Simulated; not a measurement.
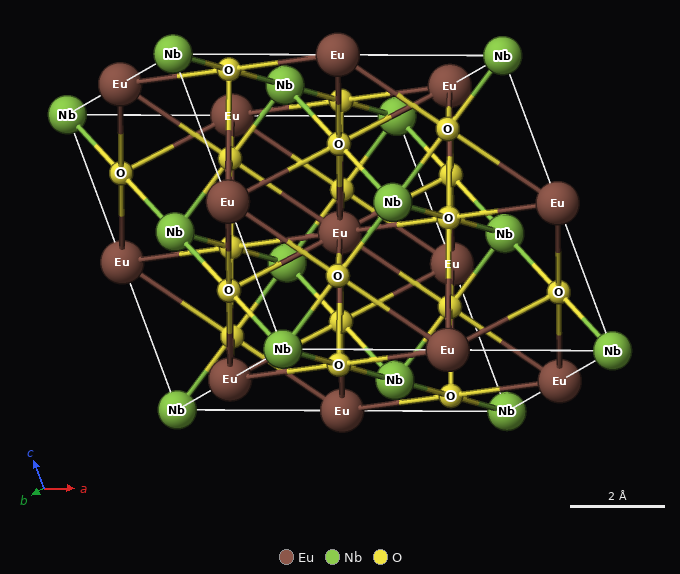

*The structure (ball-and-stick view of the cell of the calculation, seen at an oblique angle). An atom can appear more than once, as a periodic image.*

**EuNbO3: single-point calculation (part 1 of 2)**

EuNbO3 (Pm-3m, 20 atoms in the cell), computed with DFT PBE+U, scalar-relativistic, plane waves, PAW, Ueff = 6 eV on Eu f, spin-polarised.

The structure derives from an entry of the Crystallography Open Database. It belongs to a series of runs on one base structure; here: the perfect crystal in a cell of 20 atoms. Figures and captions count atoms from 1; the log counts them from 0 in places.

Log
```
Eu: projections on atomic orbitals take those of the free atom [Kr 4d10] 4f7 5s2 5p6 5d0 6s2, of charge +0.00 (hamiltonian.pseudopotentials.projection_atoms); the dataset's partial waves leave at most 1.0e-3 of an orbital's norm unspanned inside its sphere
Nb: projections on atomic orbitals take those of the free atom [Ar 3d10] 4s2 4p6 4d4 5s1, of charge +0.00 (hamiltonian.pseudopotentials.projection_atoms); the dataset's partial waves leave at most 4.9e-6 of an orbital's norm unspanned inside its sphere
O: projections on atomic orbitals take those of the free atom [He] 2s2 2p4, of charge +0.00 (hamiltonian.pseudopotentials.projection_atoms); the dataset's partial waves leave at most 1.9e-8 of an orbital's norm unspanned inside its sphere
Engine: dft, aarch64-unknown-linux-gnu
Pseudopotentials: kind: paw
Pseudopotential: Eu, paw, valence charge 17, recommended cutoff 420 eV (normal), Eu.paw
Pseudopotential: Nb, paw, valence charge 13, recommended cutoff 420 eV (normal), Nb.paw
Pseudopotential: O, paw, valence charge 6, recommended cutoff 420 eV (normal), O.paw
Functional definition: PBE
  parameter kappa = 0.804
  parameter beta = 0.06672455060314922
  exchange = pbe_x(kappa = kappa, mu = beta*pi^2/3)
  correlation = pbe_c(beta = beta)
Crystal: 20 atoms, lattice volume = 268.237 Å³
Basis set: ecut = 420 eV, 5281 PW (Γ), exchange–correlation on 96×96×96 points (8 copies of the dense FFT grid, shifted against one another)
Bands: 134, of which v1, the nominal top of the filled ones, is band 96 counted from 1 (95 counted from 0)
Symmetry: 192 space group operations
Space group: Pm-3m (ITA 221), of the structure as read, at distance tolerance 6.4e-5 Å
Magnetic group: BNS 221.92 (UNI 1594), of the structure as read, at distance tolerance 6.4e-5 Å
k-points: 8 of 64
Non-local potential: Eu, projectors of the file, l = 0: 3, l = 1: 2, l = 2: 2, l = 3: 3
Non-local potential: Nb, projectors of the file, l = 0: 3, l = 1: 2, l = 2: 2, l = 3: 1
Non-local potential: O, projectors of the file, l = 0: 2, l = 1: 2, l = 2: 1
PAW form: soft (Blöchl's): semilocal exchange-correlation on the pseudo side does not see the compensation charge
PAW one-centre angular grid: Eu, 590 points (default); XC on 64 Gauss nodes
PAW one-centre angular grid: Nb, 590 points (default); XC on 64 Gauss nodes
PAW one-centre angular grid: O, 110 points (default); XC on 64 Gauss nodes
Initial density: superposition of atomic densities (chi_scale 0.1, normalization cell, long waves kept (reshape's long-wave potential 0.01 eV rms))
Starting moments: Σ|m| = 30.24 μB on 4 of 20 sites
Initial wavefunctions: pseudopotential atomic-orbital guess
Functional: x = pbe(κ = 0.804, μ = 0.2195149727645171), c = pbe(β = 0.06672455060314922)
SCF iter   1: F=—  HF=-60103.153843 eV  |F-HF|=—  |Δ(HF+E_count)|=         —  Δρ=2.34e-1 (↑2.34e-1 ↓1.85e-1)  dr2=1.94e1  dr2_m=1.04e2  M=28.464 μB ∫|m|=29.154 μB  β_m=1.00  ethr=3.10e-3  ⟨swp⟩=5.9  Hψ=7347  notcnv=0  defer=17
preconditioner: auto → Kerker (q_TF=auto, 2.580 Å⁻¹)  [metal: Δε(μ)=0.024 eV  Ē_g=13.657 eV  σ=0.050 eV  W_gap=0.26  n_scr=78 (ndim 8)  ℏωp=28.0 eV  f_vac=0.000  D(μ)=10.39/eV (n_scr^D=78)]
spin=Collinear: Kerker preconditioning applied to the charge; magnetization (m = ρ↑ − ρ↓) channel mixes plain (no charge-response kernel on spin).
SCF iter   2: F=—  HF=-60079.044997 eV  |F-HF|=—  |Δ(HF+E_count)|=    2.41e1  Δρ=4.55e-2 (↑4.55e-2 ↓2.64e-2)  dr2=6.45e0  dr2_m=1.85e0  M=28.057 μB ∫|m|=28.558 μB  β_m=1.00  ethr=3.10e-3  ⟨swp⟩=3.1  Hψ=5186  notcnv=0  defer=283
preconditioner: auto → Resta (q_TF=auto, 2.580 Å⁻¹)  ε∞=5.4  [insulator: Δε(μ)=0.082 eV  Ē_g=13.385 eV  σ=0.050 eV  W_gap=0.70  n_scr=78 (ndim 8)  ℏωp=28.0 eV  f_vac=0.000  D(μ)=6.25/eV (n_scr^D=42)  ε∞_Penn≈5.4]
spin=Collinear: Resta preconditioning applied to the charge; magnetization (m = ρ↑ − ρ↓) channel mixes plain (no charge-response kernel on spin).
SCF iter   3: F=—  HF=-60087.479846 eV  |F-HF|=—  |Δ(HF+E_count)|=    8.43e0  Δρ=1.52e-2 (↑1.52e-2 ↓1.31e-2)  dr2=1.64e0  dr2_m=4.39e-2  M=27.945 μB ∫|m|=28.398 μB  β_m=1.00  ethr=3.10e-3  ⟨swp⟩=2.8  Hψ=3288  notcnv=0  defer=279
SCF iter   4: F=—  HF=-60096.945765 eV  |F-HF|=—  |Δ(HF+E_count)|=    9.47e0  Δρ=4.94e-3 (↑4.44e-3 ↓4.94e-3)  dr2=9.84e-2  dr2_m=1.91e-2  M=27.938 μB ∫|m|=28.432 μB  β_m=0.30  ethr=8.54e-4  ⟨swp⟩=3.3  Hψ=4429  notcnv=0  defer=271
SCF iter   5: F=—  HF=-60103.852186 eV  |F-HF|=—  |Δ(HF+E_count)|=    6.91e0  Δρ=5.79e-3 (↑3.07e-3 ↓5.79e-3)  dr2=6.67e-2  dr2_m=3.15e-2  M=27.938 μB ∫|m|=28.425 μB  β_m=0.30  ethr=5.12e-5  ⟨swp⟩=2.4  Hψ=3933  notcnv=0  defer=275
Mixer restart at iter 5: flushing history
spin-set hold released at iteration 5 (site moments contracting): the magnetisation degrees of freedom join the quasi-Newton model from the next iteration; the mixer history was flushed
SCF iter   6: F=—  HF=-60106.453982 eV  |F-HF|=—  |Δ(HF+E_count)|=    2.60e0  Δρ=5.68e-3 (↑2.91e-3 ↓5.68e-3)  dr2=4.36e-2  dr2_m=3.66e-2  M=27.932 μB ∫|m|=28.416 μB  β_m=0.63  ethr=3.48e-5  ⟨swp⟩=2.3  Hψ=3281  notcnv=0  defer=275
SCF iter   7: F=—  HF=-60109.343078 eV  |F-HF|=—  |Δ(HF+E_count)|=    2.89e0  Δρ=2.87e-3 (↑2.87e-3 ↓1.57e-3)  dr2=6.09e-3  dr2_m=1.17e-2  M=27.913 μB ∫|m|=28.407 μB  β_m=0.77  ethr=2.27e-5  ⟨swp⟩=3.1  Hψ=4660  notcnv=0  defer=275
SCF iter   8: F=—  HF=-60109.351040 eV  |F-HF|=—  |Δ(HF+E_count)|=   7.96e-3  Δρ=6.39e-4 (↑5.61e-4 ↓6.39e-4)  dr2=2.71e-3  dr2_m=9.25e-5  M=27.916 μB ∫|m|=28.420 μB  β_m=0.68  ethr=3.17e-6  ⟨swp⟩=2.4  Hψ=3701  notcnv=0  defer=270
SCF iter   9: F=—  HF=-60109.349853 eV  |F-HF|=—  |Δ(HF+E_count)|=   1.19e-3  Δρ=2.48e-4 (↑2.48e-4 ↓1.63e-4)  dr2=2.42e-4  dr2_m=6.82e-5  M=27.912 μB ∫|m|=28.419 μB  β_m=0.72  ethr=1.41e-6  ⟨swp⟩=2.0  Hψ=3443  notcnv=0  defer=270
SCF iter  10: F=—  HF=-60109.350005 eV  |F-HF|=—  |Δ(HF+E_count)|=   1.52e-4  Δρ=6.23e-5 (↑5.62e-5 ↓6.23e-5)  dr2=4.36e-5  dr2_m=5.20e-7  M=27.911 μB ∫|m|=28.422 μB  β_m=0.86  ethr=1.26e-7  ⟨swp⟩=2.0  Hψ=2908  notcnv=0  defer=270
SCF iter  11: F=—  HF=-60109.349674 eV  |F-HF|=—  |Δ(HF+E_count)|=   3.31e-4  Δρ=5.70e-5 (↑5.70e-5 ↓5.33e-5)  dr2=2.91e-5  dr2_m=4.67e-8  M=27.910 μB ∫|m|=28.423 μB  β_m=0.71  ethr=2.27e-8  ⟨swp⟩=2.0  Hψ=3247  notcnv=0  defer=270
SCF iter  12: F=—  HF=-60109.349671 eV  |F-HF|=—  |Δ(HF+E_count)|=   3.02e-6  Δρ=8.65e-6 (↑5.73e-6 ↓8.65e-6)  dr2=3.47e-7  dr2_m=2.69e-8  M=27.910 μB ∫|m|=28.423 μB  β_m=0.78  ethr=1.52e-8  ⟨swp⟩=2.0  Hψ=2791  notcnv=0  defer=270
SCF iter  13: F=-60109.349671 eV  HF=-60109.349671 eV  |F-HF|=2.68e-8  |Δ(HF+E_count)|=   1.82e-7  Δρ=1.94e-6 (↑1.51e-6 ↓1.94e-6)  dr2=1.95e-8  dr2_m=1.50e-9  M=27.910 μB ∫|m|=28.423 μB  ethr=5.21e-11  ⟨swp⟩=21.6  Hψ=17652  notcnv=0
the search or the solves at the SCF's close seem to have found levels that the self-consistency loop had missed (the run counts 1). By its estimate they hold under 1e-12 electrons; where the run keeps them, the occupations were computed again with them
SCF 1 converged in 13 iterations: F = -60109.349671 eV  dr2 = 1.95e-8
  greatest PAW one-centre occupation: 1.000 electrons in one spin orbital (limit 2), on the Eu atom at site 3 (counted from 0), in its partial waves of l = 0
```

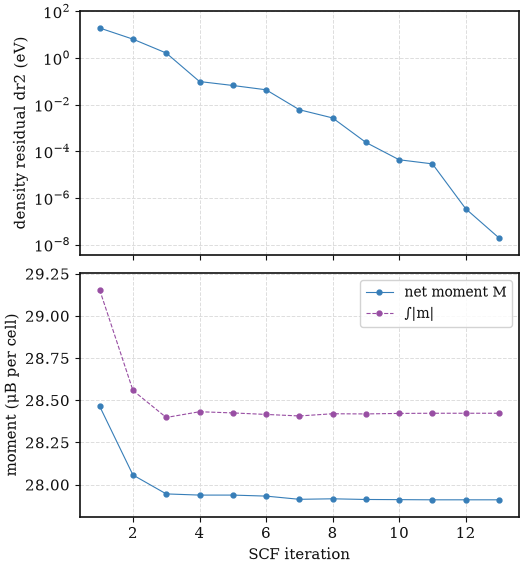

*Convergence of the self-consistent field: density residual dr2 and magnetic moment against the SCF iteration.*

The residual falls at every step. The net moment goes from 28.5 to 27.9 μB per cell.

```
SCF converged after 13 iterations
Magnetization: 27.9099 μB (109.9549 up, 82.0451 down)
Absolute magnetization: 28.4234 μB (∫|ρ↑−ρ↓|, with the PAW one-centre terms)
Spin contamination: 0.1445 ħ² per cell (⟨S²⟩ above its minimum at these occupations)
Per-site moments (μB) at R_I (Å): [(6.8730795971602285, 1.185027626708173), (6.8730795971602285, 1.1850276267081734), (6.873079597160229, 1.1850276267081732), (6.873079597160229, 1.1850276267081732), (-0.011207502610542224, 0.8379410707387499), (-0.011207502610541376, 0.8379410707387501), (-0.011207502610542224, 0.8379410707387499), (-0.011207502610542224, 0.8379410707387499), (-0.01513755807875008, 0.8379410707387499), (-0.015137558078750077, 0.8379410707387501), (-0.01513755807875008, 0.8379410707387499), (-0.01513755807875008, 0.8379410707387499), (-0.015137558078749766, 0.8379410707387499), (-0.015137558078749766, 0.8379410707387499), (-0.015137558078749766, 0.8379410707387499), (-0.015137558078749822, 0.8379410707387501), (-0.015137558078749967, 0.8379410707387501), (-0.015137558078749967, 0.8379410707387501), (-0.01513755807875009, 0.8379410707387499), (-0.015137558078749967, 0.8379410707387501)]
Free energy (F): -60109.349671 eV
Harris-Foulkes:  -60109.349671 eV  (|F-HF|=2.68e-8)
Internal energy: -60109.343286 eV  (E = F + TS)
E sigma→0 (E₀):  -60109.346479 eV
Entropy (-TS):   -0.006385 eV (-0.319 meV/atom)
Fermi energy:    14.742946 eV
--- Per-component energies (eV) ---
  E_band       = -192.873732
  E_kinetic    = 5079.587054
  E_local      = -13352.220185  (includes V_loc(G=0)·N_el)
  E_nonlocal   = 2978.630264
  E_hartree    = 4875.648735
  E_xc         = -2297.656476
  E_vxc        = -2795.004544  (∫ρ·V_xc dr)
  E_hubbard    = 0.375296  (on-site DFT+U / exact-exchange correction)
  E_vhub       = -83.288696  (the Hubbard potential's part of the band-sum identity)
  E_paw        = -39760.132084  (= ΣΔE_a)
  E_vpaw       = -1771.899815  (= ΣTr[D̂ρ^β])
  E_aug_tail   = 0.029419  (compensation charges beyond the density's cutoff)
  E_ewald      = -17633.605311
  E_smearing   = -0.006385  (= −TS)
  E_closure    = -0.000000  (closes the sum)
  Σ components = -60109.349671   (vs F -60109.349671, Δ=0.00e0)
--- Forces (eV/Å), atoms counted from 1 ---
  atom   1  Eu     0.00000000    -0.00000000    -0.00000000
  atom   2  Eu     0.00000000    -0.00000000     0.00000000
  atom   3  Eu     0.00000000    -0.00000000    -0.00000000
  atom   4  Eu     0.00000000    -0.00000000     0.00000000
  atom   5  Nb     0.00000000    -0.00000000    -0.00000000
  atom   6  Nb     0.00000000    -0.00000000    -0.00000000
  atom   7  Nb     0.00000000    -0.00000000    -0.00000000
  atom   8  Nb     0.00000000    -0.00000000     0.00000000
  atom   9  O      0.00000000    -0.00000000     0.00000000
  atom  10  O      0.00000000    -0.00000000     0.00000000
  atom  11  O      0.00000000    -0.00000000     0.00000000
  atom  12  O     -0.00000000    -0.00000000     0.00000000
  atom  13  O      0.00000000    -0.00000000     0.00000000
  atom  14  O      0.00000000     0.00000000    -0.00000000
  atom  15  O      0.00000000    -0.00000000     0.00000000
  atom  16  O     -0.00000000     0.00000000     0.00000000
  atom  17  O     -0.00000000     0.00000000     0.00000000
  atom  18  O     -0.00000000     0.00000000    -0.00000000
  atom  19  O     -0.00000000     0.00000000    -0.00000000
  atom  20  O      0.00000000     0.00000000    -0.00000000
  max |Σ_I F_I| component: 5.75e-28 eV/Å
--- Stress (GPa, compression-positive) ---
        0.002348      -0.000000      -0.000000
        0.000000       0.002348      -0.000000
        0.000000       0.000000       0.002348
  P = ⅓ Tr σ = 0.0023 GPa (0.023 kbar)
--- Band table (eV; the first three rows and the last of 16) ---
  k-point 0 ↑: bands = ["-42.1358", "-42.1319", "-42.1319", "-42.1319", "-26.8249", "-26.8098", "-26.8098", "-26.8098", "-18.4506", "-18.4506", "-18.4506", "-18.4506", "-18.4506", "-18.4506", "-18.3129", "-18.3129", "-18.3129", "-18.3032", "-18.3032", "-18.3032", "-6.0873", "-6.0873", "-6.0873", "-6.0873", "-6.0873", "-6.0873", "-5.9293", "-5.6670", "-5.6670", "-5.6670", "-5.6159", "-5.6159", "-5.6159", "-5.5499", "-5.5499", "-5.5499", "-5.3834", "-5.3834", "-4.2004", "-4.2004", "-4.2004", "-4.2004", "-4.2004", "-4.2004", "6.5448", "6.5448", "6.5448", "6.5700", "6.5700", "6.5700", "6.7405", "6.7405", "6.7405", "8.2613", "8.2613", "8.2613", "8.2613", "8.2613", "8.2613", "8.7980", "8.7980", "8.7980", "9.4864", "9.4864", "9.4864", "9.4864", "9.4864", "9.4864", "9.6614", "9.6614", "9.6614", "9.8016", "9.8016", "9.8016", "10.5717", "10.5717", "10.5717", "10.9102", "10.9102", "10.9102", "11.7368", "11.7368", "11.7368", "11.7368", "11.7368", "11.7368", "11.8084", "11.8084", "11.8084", "11.8114", "11.8349", "11.8349", "11.8349", "11.8536", "11.8536", "11.8536", "11.8727", "11.8727", "11.8727", "11.8727", "11.8727", "11.8727", "11.9435", "11.9435", "11.9435", "12.1341", "12.1341", "12.1341", "13.3498", "13.3498", "13.3498", "15.6679", "15.6679", "15.8389", "15.9762", "15.9762", "15.9762", "15.9762", "15.9762", "15.9762", "16.6634", "16.6634", "16.6634", "17.3861", "17.3861", "17.3861", "17.3997", "17.3997", "18.4478", "18.4478", "18.4478", "18.7934", "18.7934", "18.7934"]
  k-point 1 ↑: bands = ["-42.1354", "-42.1326", "-42.1323", "-42.1323", "-26.8229", "-26.8123", "-26.8100", "-26.8100", "-18.4496", "-18.4496", "-18.4306", "-18.4298", "-18.4289", "-18.4289", "-18.3333", "-18.3324", "-18.3248", "-18.3248", "-18.3112", "-18.3044", "-6.2541", "-6.2042", "-6.1784", "-6.1784", "-6.0571", "-6.0076", "-6.0076", "-5.8145", "-5.6608", "-5.6557", "-5.6557", "-5.6247", "-5.3624", "-5.3567", "-5.3166", "-5.3166", "-5.2357", "-5.1338", "-4.3870", "-4.3716", "-4.3716", "-4.3533", "-4.2757", "-4.2757", "6.6386", "6.6386", "6.7936", "6.7936", "6.8378", "6.9482", "7.0554", "7.0554", "7.1369", "8.0346", "8.0346", "8.1120", "8.1120", "8.3622", "8.4096", "8.4171", "8.6546", "8.7425", "9.2094", "9.2692", "9.2692", "9.3471", "9.3835", "9.5035", "9.6964", "9.7410", "9.7410", "9.7717", "9.7717", "9.8784", "9.9649", "10.1629", "10.4149", "10.6439", "10.7316", "10.7316", "11.7352", "11.7352", "11.7561", "11.7561", "11.7576", "11.7580", "11.7853", "11.8256", "11.8256", "11.8262", "11.8326", "11.8326", "11.8336", "11.8354", "11.8409", "11.8409", "11.8463", "11.8827", "11.8827", "11.8940", "11.8977", "11.9222", "11.9406", "11.9457", "11.9457", "11.9576", "12.0062", "12.1001", "13.7862", "13.8833", "14.0511", "15.6470", "15.6667", "15.7908", "15.7908", "16.0728", "16.0728", "16.1548", "16.1754", "16.2128", "16.4912", "16.5375", "16.5375", "17.5725", "17.5725", "17.6018", "17.6934", "18.1637", "18.2515", "18.3903", "18.3903", "18.6750", "18.7265", "18.7265"]
```

The PBE+U single point behind this (20 atoms in its input) took 14 s on 8 threads of Arm Neoverse V2, with a peak memory of 1.8 GiB. The command was `dft run input.yaml --threads 8 --pin off --max-ram 14336MiB --backend cpu --events-out ev --progress --plain --runs-dir out`. The host was shared, and the program was a development build.
